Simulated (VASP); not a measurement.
# LaIrGe₃: electron bands, by element

LaIrGe₃ in the tetragonal space group I4mm, a = 4.506 Å and c = 10.236 Å. An r²SCAN calculation by VASP (10 × 10 × 10 k-points). The size of the dots shows how much of each state lies on each element, as shares of the weight projected on atoms.

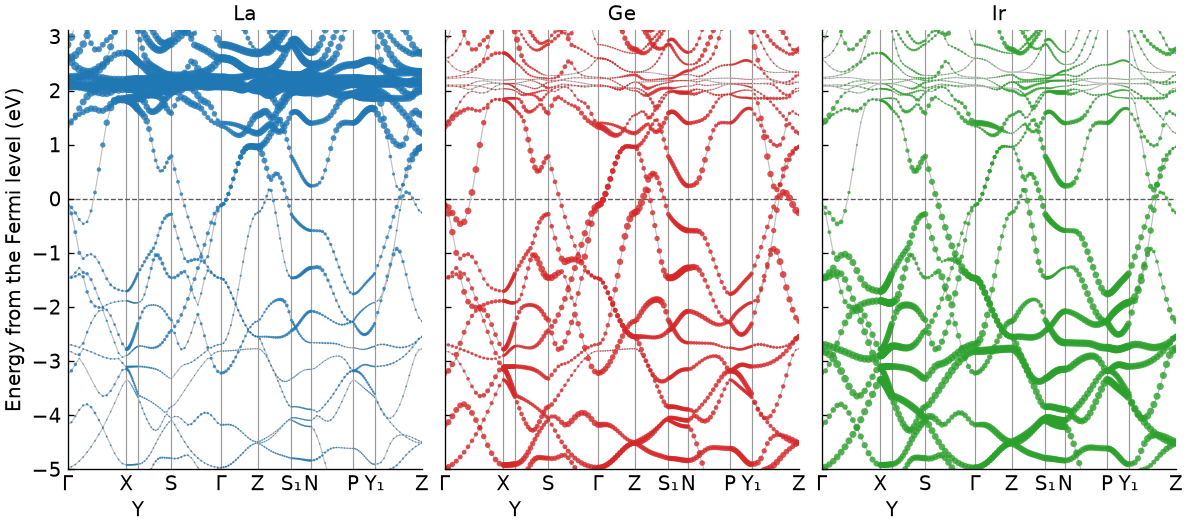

Within 0.3 eV of the Fermi level the states on these lines have 50 % of their weight on Ge, 32 % on Ir and 18 % on La. Spin–orbit coupling is left out; with Ir in the crystal it would split and shift some of these bands, gaps included.

Cost of the run (VASP, SCF and bands, r2SCAN, LaGe3Ir, 5 atoms, k-mesh 10×10×10, cutoff 410 eV): 8.3 min of wall time on 4 MPI ranks of Intel Xeon 6975P-C (Granite Rapids), shared host.
